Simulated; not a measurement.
# Magnetic transition of Fe₃ZnC from computed couplings

Fe₃ZnC in the cubic space group Pm3̄m, with a = 3.773 Å. Exchange couplings were computed with PBEsol (a plane-wave cutoff of 420 eV and 10 × 10 × 10 k-points), in the ferromagnetic state. A classical Heisenberg model with these couplings (pairs out to 8.0 Å, 648 spins in a periodic cell) was then sampled by Monte Carlo. The order parameter is 1 when all spins follow the pattern of the state that the couplings come from.

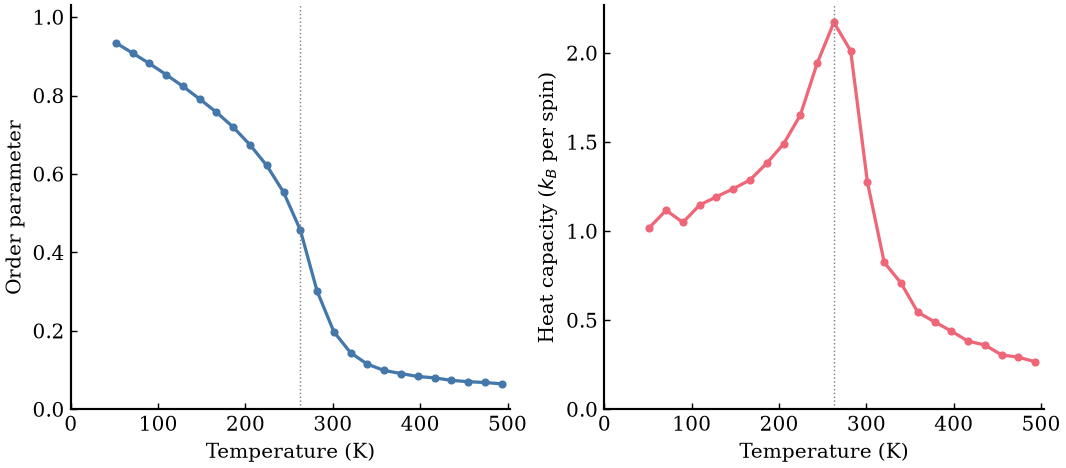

The heat capacity is highest at 263 K, and the order parameter falls through one half at 254 K. Mean-field theory with the same couplings gives 429 K, 63 % more: it leaves out fluctuations, and the small cell moves the peak down by a few per cent too. This is the order of the calculation; it isn't set against experiment here. The cell is a computed one from the Materials Project, not a measured one.

Measured cost: 12 min on 4 threads of Arm Neoverse V1, shared host (SCF, exchange couplings and bands, from a saved state, PBEsol, spin-polarised, ZnFe3C, 5 atoms, k-mesh 10×10×10, cutoff 420 eV). The earlier runs whose files it reads are not counted.
